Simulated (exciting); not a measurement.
# The I L₃ edge of AgI, electron and core hole interacting

AgI (space group F4̄3m, No. 216), a = 6.473 Å. The absorbing I atom has four Ag at 2.80 Å as nearest neighbours. The all-electron program exciting solved the Bethe–Salpeter equation for the I L₃ edge on PBE bands, with 25 empty bands on 4 × 4 × 4 k-points and a Lorentzian half width of 1.54 eV. The curves differ in how much of the interaction between the excited electron and the core hole they keep.

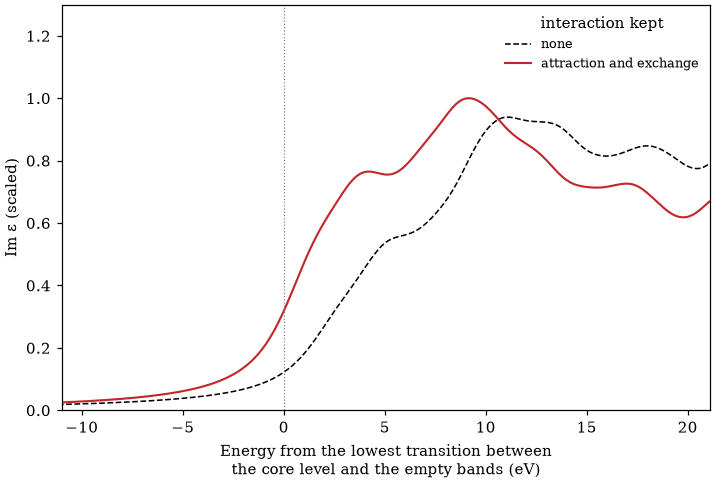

In the range drawn the curve without any interaction is highest at 11.1 eV, the one with the full interaction at 9.2 eV. Of the absorption drawn, the part below 3 eV rises from 8 to 15 %: the attraction between the electron and the hole moves weight down. The first bright line lies within 0.1 eV of the plot's zero. On 64 k-points such energies aren't converged. Fine structure above the first lines is partly a ripple of the mesh. The computed onset is no measured edge energy, so only energy differences are shown.

Measured cost of this study's runs, whether or not they are used above (exciting, PBE, LAPW, AgI, 2 atoms, k-mesh 4×4×4), on shared hosts:

| run | empty bands | hardware | runs | wall time |
| --- | --- | --- | --- | --- |
| SCF | – | 4 MPI ranks of Arm Neoverse V1 | 2 | 20 to 26 s each |
| core-level BSE | 25 | 4 MPI ranks of Arm Neoverse V1 | 1 | 14 min |
| independent-particle core spectrum, from stored matrix elements | 25 | 4 threads of Arm Neoverse V1 | 1 | 1.5 s |

Each time is that of one step. Some steps read the files of earlier runs, which need not all be listed here.
